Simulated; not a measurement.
# AlP (F-43m): thermal expansion under pressure

Wanted: expansion, heat capacity and stiffness of AlP along isobars.

Main program and level: unnamed code; DFT RPBE, scalar-relativistic, plane waves, PAW.

The database entry behind the starting cell differs from later determinations by our own check (0.1 to 0.3 % short, probably kX units), so it need not match the best structure at ambient conditions.

## 1. The structure

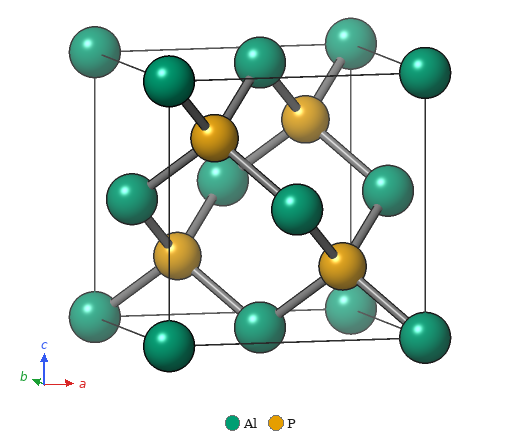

The starting structure, seen slightly off an axis (aluminium teal, phosphorus orange). This picture shows the conventional cell, with its axes. Bonds to atoms that aren't drawn are left out. Some periodic images of atoms are drawn too.

## 2. Probe on a coarse mesh

A cheap single point shows whether the cell is a metal or an insulator and how far it is from rest; that sets the k-mesh and the occupations of what follows.

input.yaml

```yaml
crystal:
  lattice:
    - [0.0, 2.7255, 2.7255]
    - [2.7255, 0.0, 2.7255]
    - [2.7255, 2.7255, 0.0]
  atoms:
    - { symbol: Al, position: [0.0, 0.0, 0.0] }
    - { symbol: P, position: [0.25, 0.25, 0.25] }
kpoints:
  mp_grid: { grid: [6, 6, 6] }
hamiltonian:
  xc: rpbe
scf:
  occupations: { method: gaussian, width: 0.1 }
output:
  forces: true
  stress: true
  eigenvalues: true
```

On the command line:

```
$ dft run input.yaml --threads 4 --pin off --max-ram 8192MiB --backend cpu --events-out ev --progress --plain --runs-dir out
```

Numbers of over 12 decimals in the logs are rounded to 6 here.

Output:

```text
Engine: dft, aarch64-unknown-linux-gnu
Pseudopotentials: kind: paw
Pseudopotential: Al, paw, valence charge 3, recommended cutoff 420 eV (normal), Al.paw
Pseudopotential: P, paw, valence charge 5, recommended cutoff 420 eV (normal), P.paw
Functional definition: RPBE
  parameter kappa = 0.804
  parameter beta = 0.066725
  exchange = rpbe_x(kappa = kappa, mu = beta*pi^2/3)
  correlation = pbe_c(beta = beta)
Crystal: 2 atoms, lattice volume = 40.492 Å³
Basis set: ecut = 420 eV, 749 PW (Γ), exchange–correlation on 54×54×54 points (8 copies of the dense FFT grid, shifted against one another)
Bands: 8, of which v1, the nominal top of the filled ones, is band 4 counted from 1 (3 counted from 0)
Symmetry: 24 space group operations
Space group: F-43m (ITA 216), of the structure as read, at distance tolerance 3.4e-5 Å
k-points: 16 of 216 (time reversal used)
Non-local potential: Al, projectors of the file, l = 0: 2, l = 1: 2, l = 2: 1
Non-local potential: P, projectors of the file, l = 0: 2, l = 1: 2, l = 2: 2
PAW form: soft (Blöchl's): semilocal exchange-correlation on the pseudo side does not see the compensation charge
PAW frozen core: Al, regenerated for the run's functional, and the local potential with it (the file was generated under x = pbe(κ = 0.804, μ = 0.219515), c = pbe(β = 0.066725))
PAW frozen core: P, regenerated for the run's functional, and the local potential with it (the file was generated under x = pbe(κ = 0.804, μ = 0.219515), c = pbe(β = 0.066725))
PAW one-centre angular grid: Al, 110 points (default); XC on 64 Gauss nodes
PAW one-centre angular grid: P, 110 points (default); XC on 64 Gauss nodes
Initial density: superposition of atomic densities (neutral atoms: chi_scale 0, normalization atom), corrected by the library's trained network
Initial wavefunctions: pseudopotential atomic-orbital guess
Functional: x = rpbe, c = pbe(β = 0.066725)
SCF iter   1: F=—  HF=-1300.616413 eV  |F-HF|=—  |Δ(HF+E_count)|=         —  Δρ=1.70e-3  dr2=8.60e-4  ethr=1.77e-3  ⟨swp⟩=5.9  Hψ=1143  notcnv=0
preconditioner: auto → none  [insulator: Δε(μ)=1.636 eV  Ē_g=10.046 eV  σ=0.100 eV  W_gap=1.00  n_scr=8 (ndim 8)  ℏωp=16.5 eV  f_vac=0.000  D(μ)=0.00/eV (n_scr^D=0)  ε∞_Penn≈3.7]
SCF iter   2: F=—  HF=-1300.616418 eV  |F-HF|=—  |Δ(HF+E_count)|=   5.52e-6  Δρ=7.53e-4  dr2=1.31e-4  ethr=1.08e-5  ⟨swp⟩=2.1  Hψ=315  notcnv=0
SCF iter   3: F=—  HF=-1300.616456 eV  |F-HF|=—  |Δ(HF+E_count)|=   3.78e-5  Δρ=1.14e-4  dr2=4.57e-6  ethr=1.64e-6  ⟨swp⟩=2.6  Hψ=199  notcnv=0
SCF iter   4: F=—  HF=-1300.616459 eV  |F-HF|=—  |Δ(HF+E_count)|=   2.73e-6  Δρ=4.35e-5  dr2=1.16e-6  ethr=5.71e-8  ⟨swp⟩=2.0  Hψ=192  notcnv=0
iter 5 did not close the SCF: its close was put off for the readings that it lacked (scf_convergence_deferred on its scf_iter line)
SCF iter   5: F=-1300.616459 eV  HF=-1300.616458 eV  |F-HF|=5.99e-8  |Δ(HF+E_count)|=   2.54e-7  Δρ=8.58e-6  dr2=2.86e-8  ethr=1.45e-8  ⟨swp⟩=2.7  Hψ=190  notcnv=0
SCF iter   6: F=-1300.616459 eV  HF=-1300.616459 eV  |F-HF|=1.58e-10  |Δ(HF+E_count)|=   7.42e-8  Δρ=1.57e-6  dr2=8.55e-10  ethr=3.57e-10  ⟨swp⟩=4.1  Hψ=812  notcnv=0
SCF 1 converged in 6 iterations: F = -1300.616459 eV  dr2 = 8.55e-10
  greatest PAW one-centre occupation: 0.780 electrons in one spin orbital (limit 2), on the P atom at site 1 (counted from 0), in its partial waves of l = 0
SCF converged after 6 iterations
Free energy (F): -1300.616459 eV
Harris-Foulkes:  -1300.616459 eV  (|F-HF|=1.58e-10)
Internal energy: -1300.616459 eV  (E = F + TS)
E sigma→0 (E₀):  -1300.616459 eV
Fermi energy:    6.002786 eV
--- Per-component energies (eV) ---
  E_band       = 5.946661
  E_kinetic    = 94.206439
  E_local      = -81.108814  (includes V_loc(G=0)·N_el)
  E_nonlocal   = 43.715967
  E_hartree    = 25.021587
  E_xc         = -101.948217
  E_vxc        = -90.155464  (∫ρ·V_xc dr)
  E_paw        = -1042.781697  (= ΣΔE_a)
  E_vpaw       = -10.754532  (= ΣTr[D̂ρ^β])
  E_aug_tail   = 0.000002  (compensation charges beyond the density's cutoff)
  E_ewald      = -237.673915
  E_core_change = -0.047811  (= ΣΔE_core)
  E_smearing   = -0.000000  (= −TS)
  E_closure    = -0.000000  (closes the sum)
  Σ components = -1300.616459   (vs F -1300.616459, Δ=0.00e0)
--- Forces (eV/Å), atoms counted from 1 ---
  atom   1  Al     0.00000000    -0.00000000    -0.00000000
  atom   2  P     -0.00000000     0.00000000    -0.00000000
  max |Σ_I F_I| component: 4.16e-17 eV/Å
--- Stress (GPa, compression-positive) ---
        4.474314       0.000000      -0.000000
       -0.000000       4.474314       0.000000
       -0.000000       0.000000       4.474314
  P = ⅓ Tr σ = 4.4743 GPa (44.743 kbar)
--- Band table (eV; the first three rows and the last of 16) ---
  k-point 0: bands = ["-6.3301", "5.1777", "5.1777", "5.1777", "8.6658", "9.7846", "9.7846", "9.7846"]
  k-point 1: bands = ["-6.0262", "3.3270", "4.9358", "4.9358", "8.9260", "10.2185", "10.2185", "10.9568"]
  k-point 2: bands = ["-5.2349", "0.8608", "4.5645", "4.5645", "8.3512", "10.2624", "10.2624", "13.2519"]
  k-point 15: bands = ["-3.9446", "0.1590", "2.2768", "2.5203", "8.5581", "9.5663", "12.9080", "13.2549"]
```

Run time: 0.32 s. Hardware: 4 threads of Arm Neoverse V2, shared host; peak memory 0.27 GiB; 0.84 s of CPU time.

In the SCF lines HF is the Harris–Foulkes energy and dr2 the Hartree energy of the density residual, in eV; the loop may stop once dr2 is under the threshold and the program's other checks hold. Hψ counts applications of the Hamiltonian.

Numbers from this step:

* pressure: 4.474 GPa
* gap on the k-mesh: 1.650 eV
* volume per atom: 20.25 Å³

The start is under 4.5 GPa at this level and looks like an insulator or semiconductor on this mesh.

## 3. Finding the static equilibrium

The vibrations must be taken about the equilibrium of this functional, not about the starting cell, so the structure is relaxed.

input.yaml, the sections that differ from step 2:

```yaml
kpoints:
  mp_grid: { grid: [8, 8, 8] }
scf:
  occupations: { method: gaussian, width: 0.02 }
relax:
  adjacent_minimum: "off"
  f_tol: 0.005
  max_steps: 80
  cell: { stress_tol: 0.05 }
# crystal, hamiltonian, output: as in step 2
```

Output:

```text
[...]
Crystal: 2 atoms, lattice volume = 40.492 Å³
Basis set: ecut = 420 eV, 749 PW (Γ), exchange–correlation on 54×54×54 points (8 copies of the dense FFT grid, shifted against one another)
Bands: 8, of which v1, the nominal top of the filled ones, is band 4 counted from 1 (3 counted from 0)
Symmetry: 24 space group operations
[...]
k-points: 29 of 512 (time reversal used)
[...]
SCF iter   1: F=—  HF=-1300.623697 eV  |F-HF|=—  |Δ(HF+E_count)|=         —  Δρ=1.72e-3  dr2=9.55e-4  ethr=1.77e-3  ⟨swp⟩=6.5  Hψ=2249  notcnv=0
[...]
SCF iter   6: F=-1300.623598 eV  HF=-1300.623598 eV  |F-HF|=1.12e-9  |Δ(HF+E_count)|=   2.67e-8  Δρ=1.72e-6  dr2=1.53e-9  ethr=2.02e-10  ⟨swp⟩=4.0  Hψ=1364  notcnv=0
SCF 1 converged in 6 iterations: F = -1300.623598 eV  dr2 = 1.53e-9
[...]
relax step   1: F+E_penalty+E_count = -1300.62359789 eV  Δ(F+E_penalty+E_count) = +0.000e0 eV  max|allowed force component| = 1.665e-16 eV/Å  Δτ_max = 0.0000 Å  P = +4.436 GPa  Ω = 40.492 Å³  (6 SCF iters, dr2 threshold 1.00e-7 eV, accepted)
Crystal: 2 atoms, lattice volume = 42.010 Å³
Basis set: ecut = 420 eV, 869 PW (Γ), exchange–correlation on 54×54×54 points (8 copies of the dense FFT grid, shifted against one another)
[...]
iter 1 solved again at ethr=2.88e-5 eV; its pass at ethr=3.10e-3 eV (dr2=2.30e-3 eV) is discarded
[...]
SCF iter   5: F=-1300.649072 eV  HF=-1300.649072 eV  |F-HF|=2.53e-8  |Δ(HF+E_count)|=   1.82e-6  Δρ=4.50e-6  dr2=7.38e-9  ethr=2.50e-9  ⟨swp⟩=7.3  Hψ=1414  notcnv=0
SCF 2 converged in 5 iterations: F = -1300.649072 eV  dr2 = 7.38e-9
[...]
relax step   2: F+E_penalty+E_count = -1300.64907158 eV  Δ(F+E_penalty+E_count) = -2.547e-2 eV  max|allowed force component| = 5.435e-17 eV/Å  Δτ_max = 0.0000 Å  P = +1.104 GPa  Ω = 42.010 Å³  energy of the carried Pulay correction = -2.847e-4 eV  (5 SCF iters, dr2 threshold 2.00e-7 eV, accepted)
Crystal: 2 atoms, lattice volume = 42.538 Å³
[...]
SCF iter   4: F=-1300.650909 eV  HF=-1300.650908 eV  |F-HF|=1.61e-7  |Δ(HF+E_count)|=   1.53e-6  Δρ=1.51e-5  dr2=7.30e-8  ethr=2.50e-9  ⟨swp⟩=5.1  Hψ=1483  notcnv=0
SCF 3 converged in 4 iterations: F = -1300.650909 eV  dr2 = 7.30e-8
[...]
relax step   3: F+E_penalty+E_count = -1300.65090866 eV  Δ(F+E_penalty+E_count) = -1.837e-3 eV  max|allowed force component| = 6.014e-17 eV/Å  Δτ_max = 0.0000 Å  P = +0.079 GPa  Ω = 42.538 Å³  energy of the carried Pulay correction = -3.813e-4 eV  (4 SCF iters, dr2 threshold 2.00e-7 eV, accepted)
[...]
relax step   4: F+E_penalty+E_count = -1300.65091194 eV  Δ(F+E_penalty+E_count) = -3.277e-6 eV  max|allowed force component| = 2.891e-17 eV/Å  Δτ_max = 0.0000 Å  P = +0.003 GPa  Ω = 42.579 Å³  energy of the carried Pulay correction = -3.888e-4 eV  (4 SCF iters, dr2 threshold 1.58e-8 eV, accepted)
[...]
SCF iter   4: F=-1300.651417 eV  HF=-1300.651417 eV  |F-HF|=2.65e-10  |Δ(HF+E_count)|=   8.69e-8  Δρ=3.98e-7  dr2=1.34e-11  ethr=1.00e-12  ⟨swp⟩=6.4  Hψ=1446  notcnv=0
SCF 5 converged in 4 iterations: F = -1300.651417 eV  dr2 = 1.34e-11
relax step   5: F+E_penalty+E_count = -1300.65141700 eV  Δ(F+E_penalty+E_count) = -5.051e-4 eV  max|allowed force component| = 4.279e-17 eV/Å  Δτ_max = 0.0000 Å  P = +0.023 GPa  Ω = 42.579 Å³  stress off target by 2.32e-2 GPa  SCF on the basis re-selected at this cell (its energy is not comparable with the rows above)  (4 SCF iters)
basis re-selected at this cell: Δ(F+E_penalty+E_count) = -5.051e-4 eV, ΔP = +0.021 GPa vs the last step (what re-selecting the basis moved, of the pressure what is left beyond the Pulay correction that the steps carried, after the strain that the cell walked since its last selection, with what the two solves' SCF thresholds leave and, on support functions, any second-order correction that the steps lacked; it is no m [...]
SCF converged after 4 iterations
Free energy (F): -1300.651417 eV
[...]
Internal energy: -1300.651417 eV  (E = F + TS)
E sigma→0 (E₀):  -1300.651417 eV
Fermi energy:    5.576106 eV
[...]
--- Stress (GPa, compression-positive) ---
        0.023195      -0.000000      -0.000000
       -0.000000       0.023195       0.000000
       -0.000000       0.000000       0.023195
  P = ⅓ Tr σ = 0.0232 GPa (0.232 kbar)
--- Band table (eV; the first three rows and the last of 29) ---
[...]
--- Relaxed structure (4 steps of the walk, 4 accepted, 1 SCFs on fresh bases) ---
  F+E_penalty+E_count = -1300.65141700 eV   max|allowed force component| = 4.279e-17 eV/Å   (the final SCF, on the basis selected at the relaxed cell)
  cell:  # Å, volume = 42.5790 Å³
    - [0, 2.771545, 2.771545]
    - [2.771545, 0, 2.771545]
    - [2.771545, 2.771545, 0]
  atoms:
    - { symbol: Al, position: [0, 0, 0] }
    - { symbol: P, position: [0.25, 0.25, 0.25] }
```

The job ended after 1.9 s (4 threads; peak memory 0.31 GiB).

Relaxation path:

```
step  energy less that of the first step (eV)  largest force component (eV/Å)  pressure (GPa)  volume (Å³)
   1                                   0.0000                          0.0000            4.44        40.49
   2                                  -0.0255                          0.0000            1.10        42.01
   3                                  -0.0273                          0.0000            0.08        42.54
   4                                  -0.0273                          0.0000            0.00        42.58
  5*                                  -0.0278                          0.0000            0.02        42.58
```

Relaxation steps marked * repeat the geometry before them on a plane-wave basis chosen anew for their cell, so energy and pressure can jump there.

The run keeps the 24 symmetry operations that it works with, so distortions that break them were not tested.

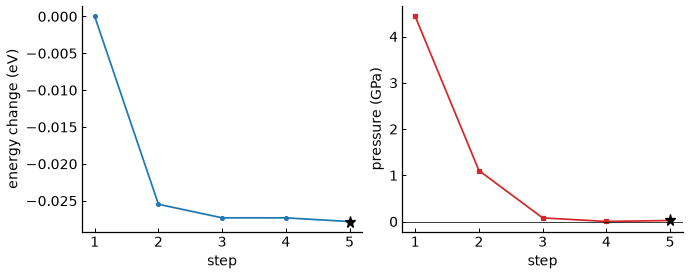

Energy and pressure along the relaxation. Stars mark steps on a basis chosen anew.

```
conventional cell, symmetrised  before  after  change
                         a (Å)   5.451  5.543  +1.7 %
                         b (Å)   5.451  5.543  +1.7 %
                         c (Å)   5.451  5.543  +1.7 %
              volume (Å³/atom)   20.25  21.29  +5.2 %
```

The relaxed structure:

```xyz
2
Lattice="0.0000 2.7715 2.7715 2.7715 0.0000 2.7715 2.7715 2.7715 0.0000" Properties=species:S:1:pos:R:3 pbc="T T T"
Al    0.0000    0.0000    0.0000
P     1.3858    1.3858    1.3858
```

This step gave:

- pressure: 0.02319 GPa
- gap on the k-mesh: 1.755 eV
- volume per atom: 21.29 Å³

The relaxation ends with a pressure of 0.02 GPa.

## 4. Relaxing to small residual forces and stress

The relaxation is repeated with tighter thresholds on force and stress, since phonons are sensitive to what is left; a change of mesh or smearing in the input moves the cell too.

input.yaml, the sections that differ from step 3:

```yaml
crystal:
  lattice:
    - [0.0, 2.7715452592, 2.7715452592]
    - [2.7715452592, 0.0, 2.7715452592]
    - [2.7715452592, 2.7715452592, 0.0]
  atoms:
    - { symbol: Al, position: [0.0, 0.0, 0.0] }
    - { symbol: P, position: [0.25, 0.25, 0.25] }
scf:
  occupations: { method: fixed }
relax:
  adjacent_minimum: "off"
  f_tol: 0.001
  max_steps: 60
  cell: { stress_tol: 0.01 }
# kpoints, hamiltonian, output: as in step 3
```

Output:

```text
[...]
Crystal: 2 atoms, lattice volume = 42.579 Å³
Basis set: ecut = 420 eV, 869 PW (Γ), exchange–correlation on 54×54×54 points (8 copies of the dense FFT grid, shifted against one another)
Bands: 8, of which v1, the nominal top of the filled ones, is band 4 counted from 1 (3 counted from 0)
Symmetry: 24 space group operations
[...]
k-points: 29 of 512 (time reversal used)
[...]
-0.000000       0.000000       0.005367
  P = ⅓ Tr σ = 0.0054 GPa (0.054 kbar)
--- Band table (eV; the first three rows and the last of 29) ---
[...]
--- Relaxed structure (2 steps of the walk, 2 accepted, 1 SCFs on fresh bases) ---
[...]
cell:  # Å, volume = 42.5887 Å³
    - [0, 2.771754, 2.771754]
    - [2.771754, 0, 2.771754]
    - [2.771754, 2.771754, 0]
  atoms:
    - { symbol: Al, position: [0, 0, 0] }
    - { symbol: P, position: [0.25, 0.25, 0.25] }
[key lines of the parts left out:]
SCF converged after 6 iterations
Free energy (F): -1300.651423 eV
Fermi energy:    4.696771 eV
```

The job ended after 1.2 s (4 threads; peak memory 0.3 GiB).

Little changed from the start: no atom moved by 0.005 Å and no cell edge by 0.1 %.

This step gave:

- pressure: 0.005367 GPa

The residual pressure is 0.0054 GPa, small enough for phonons.

(Part 1 of 4 ends here.)

[Logs are printed without paths, hosts, clocks, repeated set-up lines and the standing remarks that a program may print on its own settings, such as how far it seeks lower states.]

[Hosts, paths, dates, database ids (printed as entryN), source tags and the programs' standing remarks are cut or masked in the printed files.]

[A step with changed settings may run another functional than the one named; its input shows which.]
